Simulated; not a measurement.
# Phonon dispersion of Be₂B

Be₂B, cubic, space group Fm3̄m (No. 225), with a = 4.553 Å. The plot shows phonons computed with PBEsol by linear response on a 4 × 4 × 4 mesh of wavevectors (a plane-wave cutoff of 420 eV and 16 × 16 × 16 k-points), at the computed lattice constants. The density of states is smoothed a little.

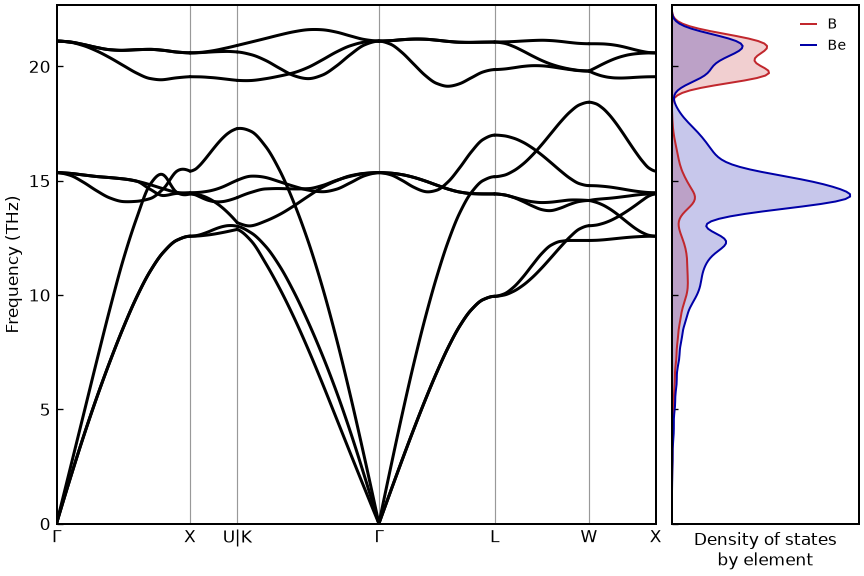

**How many atoms does the primitive cell hold, judging by the number of branches?** Three: there are 9 branches, three for each atom.

**Which of the acoustic branches coincide along a line from Γ?** Along Γ–X, for example, the two lowest branches coincide: they are the transverse acoustic pair, which reaches 12.57 THz at X.

**What do the slopes of the acoustic branches at Γ tell?** The slopes of the acoustic branches next to Γ give speeds of sound towards X of 8.8 km/s for the two transverse waves and 10.7 km/s for the longitudinal one.

**What is the highest frequency on the path, in THz and in cm⁻¹?** 21.61 THz, which is 721 cm⁻¹.

Measured cost: 94 s on 4 threads of AMD EPYC 7R13 (Zen 3), shared host (DFPT phonons, PBEsol, Be2B, 3 atoms, k-mesh 16×16×16, cutoff 420 eV, q-mesh 4×4×4).
